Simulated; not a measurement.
## Al$_{2}$O$_{3}$: 6 runs along one coordinate

System: Al$_{2}$O$_{3}$ (R3m, 5 atoms in the cell).
Method: DFT PBE, scalar-relativistic, plane waves, PAW, PAW set soft_1, no spin polarisation.

The 6 runs differ only in the geometry, by a strain of the cell at fixed fractional positions. Against run 3, the strain is εzz = η. The structure derives from a Materials Project entry.

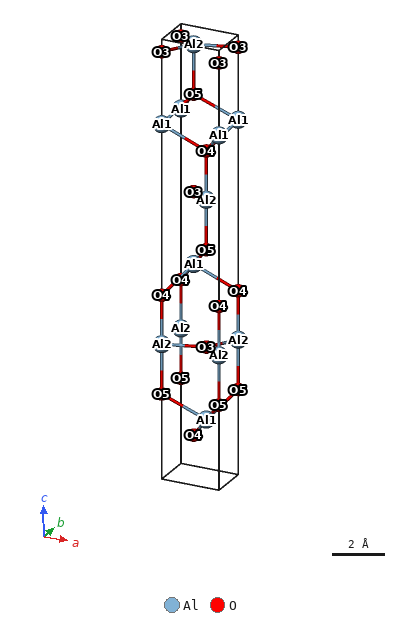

Figure 1. The structure of run 3 (ball-and-stick view of the cell 3 times as large as that of the calculation, set on its symmetry axes, seen slightly off an axis; atoms are numbered from 1 in the order of the input).

**Input of run 3**
```yaml
crystal:
  lattice:
    - [1.5526, 0.8963940279, 5.8351300435]
    - [-1.5526, 0.8963940279, 5.8351300435]
    - [0.0, -1.7927880559, 5.8351300435]
  atoms:
    - { symbol: Al, position: [0.807029466, 0.807029466, 0.807029466] }
    - { symbol: Al, position: [0.3067749884, 0.3067749884, 0.3067749884] }
    - { symbol: O, position: [0.97183284, 0.97183284, 0.97183284] }
    - { symbol: O, position: [0.4178835505, 0.4178835505, 0.4178835505] }
    - { symbol: O, position: [0.1934781351, 0.1934781351, 0.1934781351] }
basis:
  ecutwfc: 520.0
kpoints:
  mp_grid: { grid: [9, 9, 9] }
hamiltonian:
  xc: pbe
  pseudopotentials: { kind: paw, paw: { folder: soft_1 } }
scf:
  occupations: { method: gaussian, width: 0.05 }
output:
  forces: true
  stress: true
  eigenvalues: true
```

Command:
```bash
dft run input.yaml --threads 1 --pin off --max-ram 2048MiB --backend cpu --events-out ev --progress --plain --runs-dir out
```

Run 5 differs from it as follows:
```diff
-    - [1.5526, 0.8963940279, 5.8351300435]
-    - [-1.5526, 0.8963940279, 5.8351300435]
-    - [0.0, -1.7927880559, 5.8351300435]
+    - [1.5526, 0.8963940279, 6.1463333333]
+    - [-1.5526, 0.8963940279, 6.1463333333]
+    - [0.0, -1.7927880559, 6.1463333333]
```

**Results, with one run withheld**

| run | strain parameter η (%) | free energy per atom, from the lowest run given (meV) | pressure (GPa) | gap on the mesh (eV) |
| --- | --- | --- | --- | --- |
| 1 | −7.9998 | 58.63 | 7.99 | 3.90 |
| 2 | −5.3332 | 19.58 | 1.02 | 3.79 |
| 3 | 0.0000 | 0.00 | −9.42 | 3.54 |
| 4 | 2.6667 | 13.33 | −13.29 | 3.41 |
| 5 | 5.3333 | ? | ? | ? |
| 6 | 7.9999 | 74.99 | −19.01 | 3.10 |

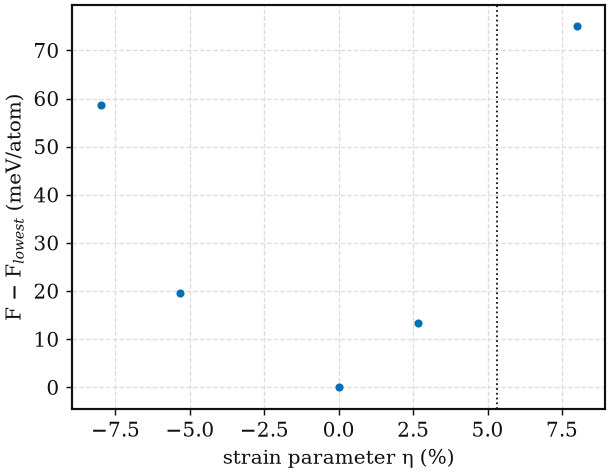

Figure 2. Free energy per atom of the runs given; the dotted line marks run 5.

What should run 5 give?

A cubic polynomial in the coordinate, fitted to the 5 runs given, misses them by at most 0.21 meV per atom. With x = η + 0.5333, it reads F = −1.2425 + 1.3718 x + 1.0837 x² − 0.023181 x³ (meV per atom). At run 5 it gives 39.42 meV per atom, and the run itself gives 38.94. The fit has its minimum at η = −1.1539 %. The gap on the mesh goes, without turning, from 3.90 eV in run 1 to 3.10 eV in run 6; run 5 has 3.26 eV. These are gaps of this functional on this mesh, which can miss the band edges; they aren't the measured gap.

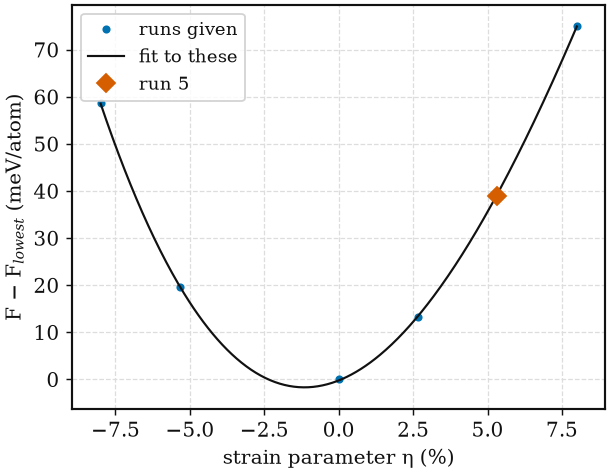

Figure 3. The fit and the withheld run.

**Output, shortened to warnings, some set-up lines, iterations and results (run 5)**
```
Basis set: ecut = 520 eV, 1379 PW (Γ), FFT grids on a1−a3, a2−a3, a3, exchange–correlation on 48×48×96 points (8 copies of the dense FFT grid, shifted against one another)
Symmetry: 6 space group operations
k-points: 85 of 729 (time reversal used)
Initial density: superposition of atomic densities (chi_scale 0.1, normalization cell, long waves kept (reshape's long-wave potential 0.01 eV rms))
[...]
SCF iter   1: F=—  HF=-2785.994051 eV  |F-HF|=—  |Δ(HF+E_count)|=         —  Δρ=1.17e-1  dr2=7.35e0  ethr=3.10e-3  ⟨swp⟩=6.1  Hψ=7833  notcnv=0
SCF iter   2: F=—  HF=-2784.134891 eV  |F-HF|=—  |Δ(HF+E_count)|=    1.86e0  Δρ=3.17e-2  dr2=3.77e-1  ethr=3.10e-3  ⟨swp⟩=2.9  Hψ=3608  notcnv=0  defer=85
SCF iter   3: F=—  HF=-2784.097455 eV  |F-HF|=—  |Δ(HF+E_count)|=   3.74e-2  Δρ=1.19e-2  dr2=4.90e-2  ethr=1.57e-3  ⟨swp⟩=2.0  Hψ=1698  notcnv=0  defer=85
SCF iter   4: F=—  HF=-2784.100482 eV  |F-HF|=—  |Δ(HF+E_count)|=   3.03e-3  Δρ=9.56e-4  dr2=2.83e-4  ethr=2.04e-4  ⟨swp⟩=3.0  Hψ=2720  notcnv=0  defer=85
SCF iter   5: F=—  HF=-2784.100517 eV  |F-HF|=—  |Δ(HF+E_count)|=   3.43e-5  Δρ=2.86e-4  dr2=1.97e-5  ethr=1.18e-6  ⟨swp⟩=2.0  Hψ=2125  notcnv=0
SCF iter   6: F=—  HF=-2784.100497 eV  |F-HF|=—  |Δ(HF+E_count)|=   2.00e-5  Δρ=6.43e-5  dr2=1.56e-6  ethr=8.21e-8  ⟨swp⟩=2.0  Hψ=2125  notcnv=0
SCF iter   7: F=-2784.100496 eV  HF=-2784.100496 eV  |F-HF|=2.36e-8  |Δ(HF+E_count)|=   2.51e-7  Δρ=1.50e-5  dr2=6.82e-8  ethr=4.17e-10  ⟨swp⟩=3.0  Hψ=5888  notcnv=0
SCF 1 converged in 7 iterations: F = -2784.100496 eV  dr2 = 6.82e-8
SCF converged after 7 iterations
Free energy (F): -2784.100496 eV
Harris-Foulkes:  -2784.100496 eV  (|F-HF|=2.36e-8)
Internal energy: -2784.100496 eV  (E = F + TS)
E sigma→0 (E₀):  -2784.100496 eV
Fermi energy:    7.786289 eV
--- Per-component energies (eV) ---
  E_band       = -9.727992
  E_kinetic    = 556.865380
  E_local      = -1086.633886  (includes V_loc(G=0)·N_el)
  E_nonlocal   = 173.899718
  E_hartree    = 409.061701
  E_xc         = -292.050289
  E_vxc        = -335.098835  (∫ρ·V_xc dr)
  E_paw        = -1426.752964  (= ΣΔE_a)
  E_vpaw       = -136.876445  (= ΣTr[D̂ρ^β])
  E_aug_tail   = 0.000655  (compensation charges beyond the density's cutoff)
  E_ewald      = -1118.490812
  E_smearing   = -0.000000  (= −TS)
  E_closure    = 0.000000  (closes the sum)
  Σ components = -2784.100496   (vs F -2784.100496, Δ=0.00e0)
--- Forces (eV/Å), atoms counted from 1 ---
  atom   1  Al     0.00000000     0.00000000    -0.05832656
  atom   2  Al     0.00000000    -0.00000000     0.09898762
  atom   3  O      0.00000000    -0.00000000     0.02149013
  atom   4  O      0.00000000    -0.00000000     0.16114194
  atom   5  O      0.00000000     0.00000000    -0.22327884
  max |Σ_I F_I| component: 1.43e-5 eV/Å
--- Stress (GPa, compression-positive) ---
      -15.081311       0.000000       0.000000
        0.000000     -15.081311       0.000000
        0.000000       0.000000     -19.178746
  P = ⅓ Tr σ = -16.4471 GPa (-164.471 kbar)
```

Cost: 6 timed runs behind this (PBE single point; inputs of 5 atoms) needed 6.9 to 7.9 s of wall time each (median 7.6 s), on one thread of Intel Xeon Platinum 8259CL (Skylake/Cascade Lake). The hosts were shared, so the times are rough. The program was a development build.
